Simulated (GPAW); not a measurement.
# X-ray absorption near the K edge of Al

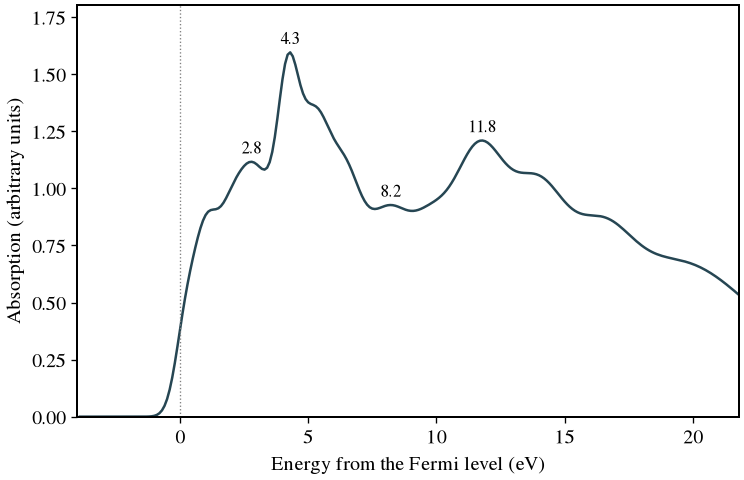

Aluminum (Al) (space group Fm3̄m, No. 225), with a = 4.050 Å. The absorbing Al atom has 12 Al at 2.86 Å as nearest neighbours. The Al K edge was computed with PBE in GPAW, from dipole transitions into the empty bands. One of the 8 atoms of the repeated cell carries a core hole, and the excited electron sits in the lowest empty state. The lines are broadened by a Gaussian of 0.9 eV full width that widens to 3.5 eV at 25 eV.

The curve peaks 4.3 eV above the Fermi level, with others at 2.8 eV, 8.2 eV and 11.8 eV (70 %, 58 % and 76 % of its height). It climbs through half its greatest height at 0.7 eV. The cell is small for a core hole: its images are 5.7 Å away. At the upper end the intensity may be too low, as the partial waves used there are incomplete.

Wall times of the underlying runs (GPAW, PBE, Al, cutoff 430 eV), all on 4 MPI ranks of Arm Neoverse V1, shared host:

| run | atoms | k-mesh | spectrum's k-mesh | empty bands | core hole | wall time |
| --- | --- | --- | --- | --- | --- | --- |
| SCF | 1 | 10×10×10 | – | – | – | 3.4 s |
| core-level spectrum | 8 | 5×5×5 | 7×7×7 | 82 | XCH | 30 s |
